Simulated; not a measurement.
Density-of-states calculation of NaErBr4

The run: density-of-states calculation of NaErBr4 (P4/mmm, 6 atoms in the cell). Method and program: DFT PBE, scalar-relativistic, plane waves, PAW; 4f electrons in the core of a trivalent norm-conserving potential, no spin polarisation.

The structure was made by a generator, so it may or may not be a known phase. Figures and captions count atoms from 1; the log counts them from 0 in places.

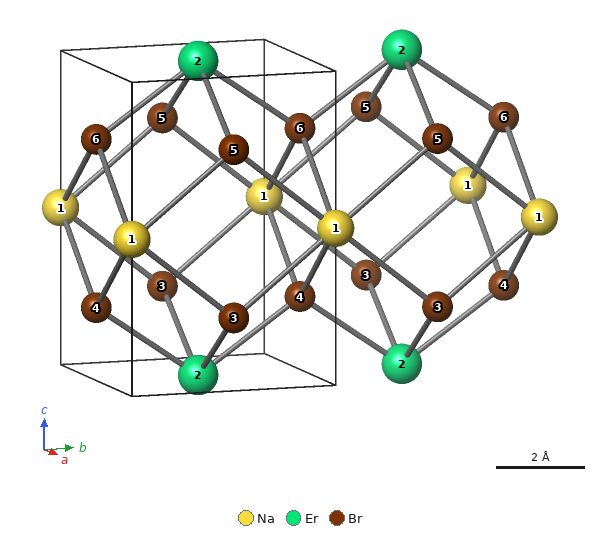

Figure 1. The input geometry (ball-and-stick view of the cell of the calculation, repeated 1 × 2 × 1, seen slightly off an axis; atoms are numbered from 1 in the order of the input). An atom can appear more than once, as a periodic image.

## Input
```yaml
crystal:
  lattice:
    - [4.9431852599, 0.0, 0.0]
    - [0.0, 4.9431852599, 0.0]
    - [0.0, 0.0, 7.2806903884]
  atoms:
    - { symbol: Na, position: [0.0, 0.0, 0.5] }
    - { symbol: Er, position: [0.5, 0.5, 0.0] }
    - { symbol: Br, position: [0.0, 0.5, 0.2321389615] }
    - { symbol: Br, position: [0.5, 0.0, 0.2321389615] }
    - { symbol: Br, position: [0.0, 0.5, 0.7678610385] }
    - { symbol: Br, position: [0.5, 0.0, 0.7678610385] }
basis:
  ecutwfc: 770
kpoints:
  mp_grid: { grid: [6, 6, 4] }
hamiltonian:
  xc: pbe
  pseudopotentials:
    kind: paw
    paw: { Er: "pseudopotentials/pbe/nc/lanthanide_3plus/Er.nc.paw" }
scf:
  occupations: { method: gaussian, width: 0.02 }
  n_extra_bands: 15
output:
  forces: true
  stress: true
  eigenvalues: true
  populations: true
  dos: { projected: true, de: 0.02, nscf_kmesh: { grid: [9, 9, 6] } }
  bader: false
  write_density: true
  write_potential: true
  elf: true
  volumetric_format: npy
```

Hardware: 1 thread of Intel Xeon @ 2.50GHz (Skylake/Cascade Lake), 189 GiB of memory available, shared host.

Command:
```bash
dft run input.yaml --threads 1 --pin off --max-ram 2560MiB --backend cpu --events-out ev --progress --plain --runs-dir out
```

## The program's output
```
Er: read from a norm-conserving record beside PAW files; such a site has no one-centre terms, and under a hybrid no exact exchange with its core (scaled_semilocal), whatever hamiltonian.pseudopotentials.frozen_core_exchange says
scf.n_extra_bands = 15 over 24 filled bands (N_el = 48.0): the run solves 39 bands
Engine: dft, x86_64-unknown-linux-gnu
Pseudopotentials: kind: paw
Pseudopotential: Na, paw, valence charge 9, recommended cutoff 420 eV (normal), Na.paw
Pseudopotential: Er, nc, valence charge 11, recommended cutoff 761.918815 eV (normal), [file]
Pseudopotential: Br, paw, valence charge 7, recommended cutoff 420 eV (normal), Br.paw
Functional definition: PBE
  parameter kappa = 0.804
  parameter beta = 0.06672455060314922
  exchange = pbe_x(kappa = kappa, mu = beta*pi^2/3)
  correlation = pbe_c(beta = beta)
Crystal: 6 atoms, lattice volume = 177.904 Å³
Basis set: ecut = 770 eV, 8601 PW (Γ), exchange–correlation on 90×90×144 points (8 copies of the dense FFT grid, shifted against one another)
Bands: 39, of which v1, the nominal top of the filled ones, is band 24 counted from 1 (23 counted from 0)
Symmetry: 16 space group operations
Space group: P4/mmm (ITA 123), of the structure as read, at distance tolerance 5.6e-5 Å
k-points: 30 of 144
Non-local potential: Na, projectors of the file, l = 0: 3, l = 1: 2, l = 2: 1
Non-local potential: Er, projectors of the file, l = 0: 2, l = 1: 2, l = 2: 2, l = 3: 1
Non-local potential: Br, projectors of the file, l = 0: 2, l = 1: 2, l = 2: 2
PAW form: soft (Blöchl's): semilocal exchange-correlation on the pseudo side does not see the compensation charge
PAW one-centre angular grid: Na, 110 points (default); XC on 64 Gauss nodes
PAW one-centre angular grid: Br, 110 points (default); XC on 64 Gauss nodes
Initial density: superposition of atomic densities (chi_scale 0.1, normalization cell, long waves kept (reshape's long-wave potential 0.00 eV rms))
Initial wavefunctions: pseudopotential atomic-orbital guess
Functional: x = pbe(κ = 0.804, μ = 0.2195149727645171), c = pbe(β = 0.06672455060314922)
SCF iter   1: F=—  HF=-13858.539169 eV  |F-HF|=—  |Δ(HF+E_count)|=         —  Δρ=3.84e-2  dr2=2.84e0  ethr=3.10e-3  ⟨swp⟩=6.8  Hψ=5639  notcnv=0  defer=70
preconditioner: auto → Resta (q_TF=auto, 2.193 Å⁻¹)  ε∞=3.0  [insulator: Δε(μ)=1.570 eV  Ē_g=11.082 eV  σ=0.020 eV  W_gap=1.00  n_scr=36 (ndim 8)  ℏωp=15.7 eV  f_vac=0.033  D(μ)=0.00/eV (n_scr^D=0)  ε∞_Penn≈3.0]
SCF iter   2: F=—  HF=-13857.519478 eV  |F-HF|=—  |Δ(HF+E_count)|=    1.02e0  Δρ=1.44e-2  dr2=5.04e-1  ethr=3.10e-3  ⟨swp⟩=3.0  Hψ=2595  notcnv=0  defer=213
SCF iter   3: F=—  HF=-13857.341321 eV  |F-HF|=—  |Δ(HF+E_count)|=   1.78e-1  Δρ=4.62e-3  dr2=7.06e-2  ethr=1.05e-3  ⟨swp⟩=3.0  Hψ=1918  notcnv=0  defer=213
SCF iter   4: F=—  HF=-13857.326395 eV  |F-HF|=—  |Δ(HF+E_count)|=   1.49e-2  Δρ=1.02e-3  dr2=4.49e-3  ethr=1.47e-4  ⟨swp⟩=3.2  Hψ=1781  notcnv=0  defer=213
SCF iter   5: F=—  HF=-13857.327512 eV  |F-HF|=—  |Δ(HF+E_count)|=   1.12e-3  Δρ=5.00e-4  dr2=5.71e-4  ethr=9.36e-6  ⟨swp⟩=2.2  Hψ=1887  notcnv=0  defer=213
SCF iter   6: F=—  HF=-13857.328167 eV  |F-HF|=—  |Δ(HF+E_count)|=   6.55e-4  Δρ=1.01e-4  dr2=2.89e-5  ethr=1.19e-6  ⟨swp⟩=2.0  Hψ=1878  notcnv=0  defer=213
SCF iter   7: F=—  HF=-13857.328271 eV  |F-HF|=—  |Δ(HF+E_count)|=   1.04e-4  Δρ=2.59e-5  dr2=1.91e-6  ethr=6.02e-8  ⟨swp⟩=2.0  Hψ=2030  notcnv=0  defer=213
SCF iter   8: F=—  HF=-13857.328275 eV  |F-HF|=—  |Δ(HF+E_count)|=   3.21e-6  Δρ=7.87e-6  dr2=1.30e-7  ethr=3.98e-9  ⟨swp⟩=2.0  Hψ=1552  notcnv=0  defer=213
SCF iter   9: F=-13857.328275 eV  HF=-13857.328275 eV  |F-HF|=4.19e-9  |Δ(HF+E_count)|=   2.39e-7  Δρ=2.09e-6  dr2=6.32e-9  ethr=2.08e-10  ⟨swp⟩=18.8  Hψ=10101  notcnv=0
SCF 1 converged in 9 iterations: F = -13857.328275 eV  dr2 = 6.32e-9
  greatest PAW one-centre occupation: 0.999 electrons in one spin orbital (limit 2), on the Na atom at site 0 (counted from 0), in its partial waves of l = 0
```

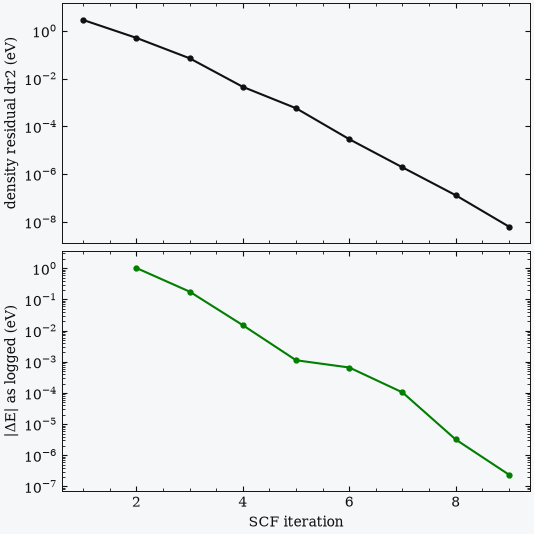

Figure 2. Convergence of the self-consistent field: density residual dr2 and size of the energy change against the SCF iteration. The residual falls at every step.

```
NSCF: frozen V_eff on 60 k-points
SCF converged after 9 iterations
Free energy (F): -13857.328275 eV
Harris-Foulkes:  -13857.328275 eV  (|F-HF|=4.19e-9)
Internal energy: -13857.328275 eV  (E = F + TS)
E sigma→0 (E₀):  -13857.328275 eV
Fermi energy:    5.078744 eV
--- Per-component energies (eV) ---
  E_band       = -469.459182
  E_kinetic    = 955.640316
  E_local      = -3022.459594  (includes V_loc(G=0)·N_el)
  E_nonlocal   = 391.037515
  E_hartree    = 982.999947
  E_xc         = -1411.460777
  E_vxc        = -673.117440  (∫ρ·V_xc dr)
  E_paw        = -9249.968659  (= ΣΔE_a)
  E_vpaw       = -86.558819  (= ΣTr[D̂ρ^β])
  E_aug_tail   = 0.000001  (compensation charges beyond the density's cutoff)
  E_ewald      = -2503.117024
  E_smearing   = -0.000000  (= −TS)
  E_closure    = -0.000000  (closes the sum)
  Σ components = -13857.328275   (vs F -13857.328275, Δ=0.00e0)
--- Forces (eV/Å), atoms counted from 1 ---
  atom   1  Na     0.00000000     0.00000000     0.00000000
  atom   2  Er     0.00000000    -0.00000000    -0.00000000
  atom   3  Br    -0.00000000     0.00000000    -0.00104450
  atom   4  Br     0.00000000     0.00000000    -0.00104450
  atom   5  Br     0.00000000     0.00000000     0.00104450
  atom   6  Br    -0.00000000     0.00000000     0.00104450
  max |Σ_I F_I| component: 6.94e-18 eV/Å
--- Stress (GPa, compression-positive) ---
        0.010378       0.000000       0.000000
        0.000000       0.010378       0.000000
        0.000000       0.000000       0.006203
  P = ⅓ Tr σ = 0.0090 GPa (0.090 kbar)
--- Band table (eV; the first three rows and the last of 30) ---
  k-point 0: bands = ["-47.4532", "-47.0653", "-21.1762", "-21.1275", "-21.1275", "-18.9822", "-18.9822", "-18.9701", "-10.6140", "-10.1311", "-9.8024", "-9.4275", "-0.2367", "0.5776", "0.5776", "0.6985", "0.6985", "0.8649", "2.7684", "3.0395", "3.0395", "3.1799", "3.1799", "3.4834", "6.2322", "6.8325", "7.3614", "8.7659", "9.1182", "9.1182", "9.6346", "10.0219", "10.3406", "10.3406", "10.7158", "11.7773", "12.6417", "13.3350", "13.8891"]
  k-point 1: bands = ["-47.4532", "-47.0653", "-21.1762", "-21.1275", "-21.1275", "-18.9822", "-18.9822", "-18.9701", "-10.5788", "-10.1737", "-9.7756", "-9.4590", "0.0161", "0.5175", "0.5175", "0.7652", "0.7652", "1.0595", "2.2306", "3.0576", "3.0576", "3.1259", "3.1541", "3.1541", "6.2872", "6.8368", "7.9815", "8.9288", "8.9288", "8.9806", "9.5394", "9.9285", "10.1871", "10.8485", "10.8485", "12.1101", "12.3265", "13.8013", "13.8260"]
  k-point 2: bands = ["-47.4532", "-47.0653", "-21.1762", "-21.1275", "-21.1275", "-18.9822", "-18.9822", "-18.9701", "-10.5344", "-10.2255", "-9.7421", "-9.4972", "0.4163", "0.4799", "0.4799", "0.8095", "0.8095", "1.3309", "1.5958", "2.7076", "3.0958", "3.0958", "3.1081", "3.1081", "6.3443", "6.8410", "8.7931", "8.7931", "8.9842", "9.1528", "9.1721", "9.4209", "10.1006", "11.6174", "11.6174", "12.1397", "12.3511", "12.6827", "12.6827"]
  k-point 29: bands = ["-47.4530", "-47.0653", "-21.1683", "-21.1442", "-21.1442", "-18.9837", "-18.9837", "-18.9692", "-10.0174", "-10.0174", "-9.9085", "-9.9085", "-0.6172", "0.2386", "0.2684", "0.5891", "1.4076", "1.4076", "2.0104", "2.0104", "2.4323", "3.3067", "3.7025", "3.8357", "6.8801", "7.2014", "7.6686", "7.6686", "8.6432", "9.9000", "10.1628", "10.2483", "11.7682", "11.7682", "12.1486", "12.5413", "12.5413", "14.4180", "14.4180"]
--- Löwdin populations: 6 sites ---
  site symbol       q [e]
     0     Na      8.3543
     1     Er     10.2182
     2     Br      7.3184
     3     Br      7.3184
     4     Br      7.3184
     5     Br      7.3184
  spilling = 0.003206 (of n_electrons = 48.000000)
```

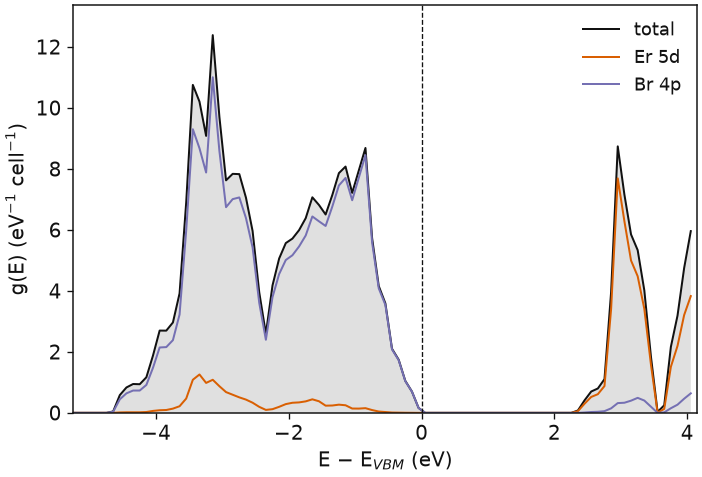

Figure 3. Density of states (projected on Löwdin-orthogonalised atomic shells), with energies from the valence-band top. There is a gap of 2.31 eV on the k-point mesh.

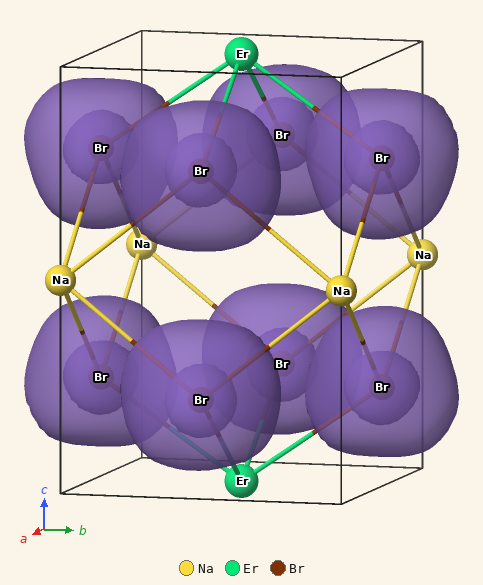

Figure 4. Isosurface of the ELF at 0.7 (purple), seen slightly off an axis. Core shells and regions of very low density are left out. Sticks mark near contacts. The outline is the cell set on symmetry axes. Values along the shortest contacts: Er–Br (2.99 Å): the ELF peaks at about 0.90 in the valence shell of Br, 0.9 Å from its nucleus, and drops to about 0.10 between the two atoms, which marks ionic bonding with no shared pair. Na–Br (3.15 Å): the ELF is about 0.50 at the midpoint, as expected for ionic bonding with no shared pair. In a PAW calculation such maps are meaningful between the atoms, not at the nuclei.

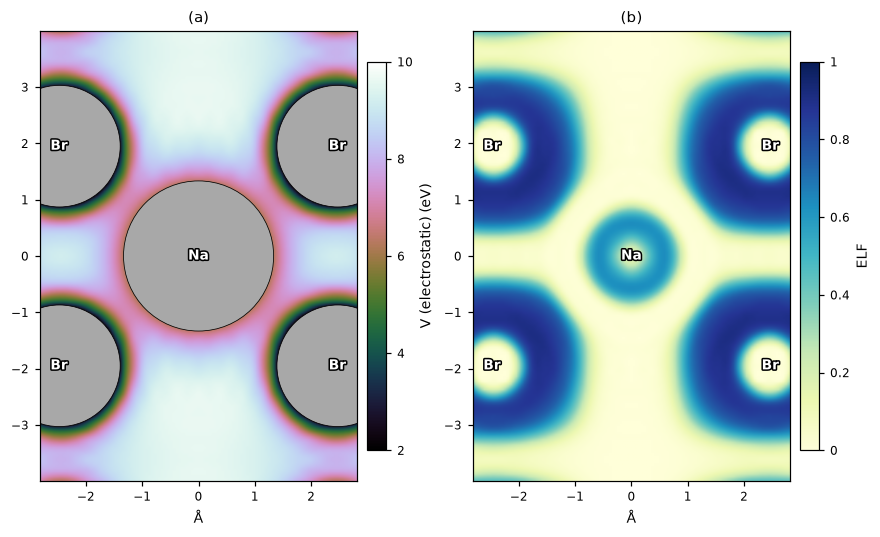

Figure 5. (a) electrostatic potential (local pseudopotential plus Hartree) felt by an electron; (b) electron localisation function on the (100) plane of the conventional cell. Grey discs, where drawn, cover atomic cores. Na–Br (3.15 Å): the ELF is about 0.50 at the midpoint, which marks a contact without a shared pair. The strong features right at Na lie inside the PAW spheres (semicore, d or f shells) and say nothing about bonding. Outside the cores the potential energy rises away from the atoms and is highest about 2.7 Å from the nearest atoms; outside the discs it spans about 7 eV, and its zero is arbitrary.

## Summary

```csv
quantity,value
outcome,converged
space group (tolerance 0.01 Å),P4/mmm (123)
electrons treated,48
free energy,−13857.3283 eV
Fermi energy,5.079 eV
gap on the k-point mesh,2.31 eV
pressure,0.01 GPa
largest force (length of the vector),0.001 eV/Å
wall time,2.3 min
peak memory,0.93 GiB
```
